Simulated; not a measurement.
**KCo₂As₂: density, localisation and related maps**

```
As Co K
1.0
     3.73491    0.00000    0.00000
     0.00000    3.73491    0.00000
     0.00000    0.00000   13.50688
As Co K
4 4 2
Direct
  0.50000 0.50000 0.15069
  0.00000 0.00000 0.65069
  0.00000 0.00000 0.34931
  0.50000 0.50000 0.84931
  0.50000 0.00000 0.25000
  0.00000 0.50000 0.75000
  0.00000 0.50000 0.25000
  0.50000 0.00000 0.75000
  0.00000 0.00000 0.00000
  0.50000 0.50000 0.50000
```

Space group I4/mmm; a structure from a database of computed crystals, not necessarily the ambient phase; the program warned that a starting moment wasn't kept; spin-polarised, but the moments vanished.

Method: Kohn-Sham DFT of a periodic cell, PBE with D4, built-in PAW.

The density is the valence pseudo-density of a PAW calculation; it isn't the true density close to the nuclei.

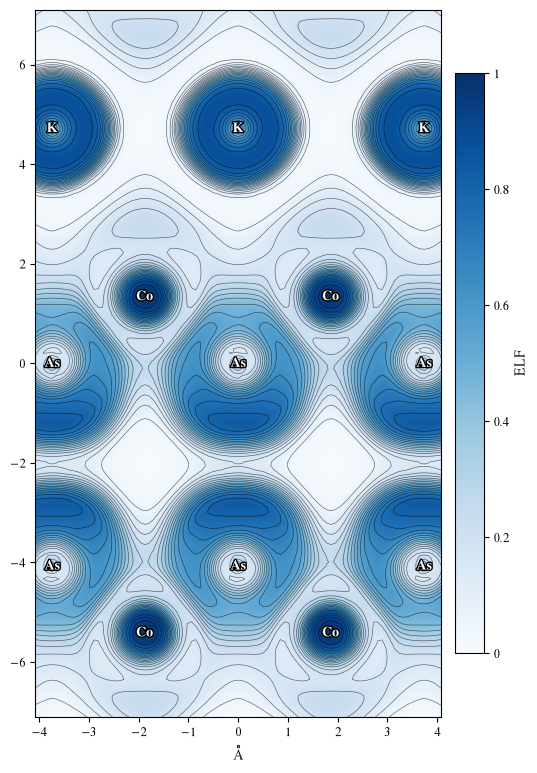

Figure 1. Electron localisation function on the (010) plane of the conventional cell.

### Describe what can be read from this map.

- The plane passes through As, Co and K nuclei.
- Co–As (2.30 Å): the ELF is about 0.45 at the midpoint.
- The features right at Co and K lie inside the PAW spheres, where the map follows smoothed inner orbitals and isn't to be read closely.

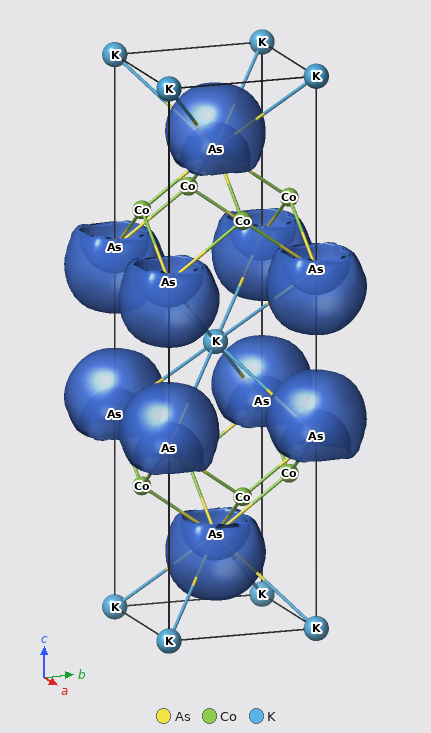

Figure 2. Isosurface of the ELF at 0.6 (blue), seen slightly off an axis. Core shells and regions of very low density are left out. Sticks mark near contacts.

### What do the ELF domains correspond to?

The surface consists of four regions wrapped around As (the valence shell of each), counted in one cell of 10 atoms. Regions shared between cells count once.


 K–As (3.33 Å): the ELF peaks at about 0.70 in the valence shell of As, 1.1 Å from its nucleus, and drops to about 0.05 between the two atoms: no shared electron pair shows on this line.

### Does the calculation give a band gap?

It is gapless in this calculation (a metal or semimetal).

Cost: the PBE+D4 cell relaxation behind this (5 atoms in its input) took 49 s (wall time) on 2 threads of AMD EPYC 9R45 (Zen 5), with a peak memory of 1 GiB. Launch command: `dft run input.yaml --threads 2 --pin off --max-ram 5632MiB --backend cpu --events-out ev --progress --plain --runs-dir out`. The host was shared, so the time is rough. The program was a development build.
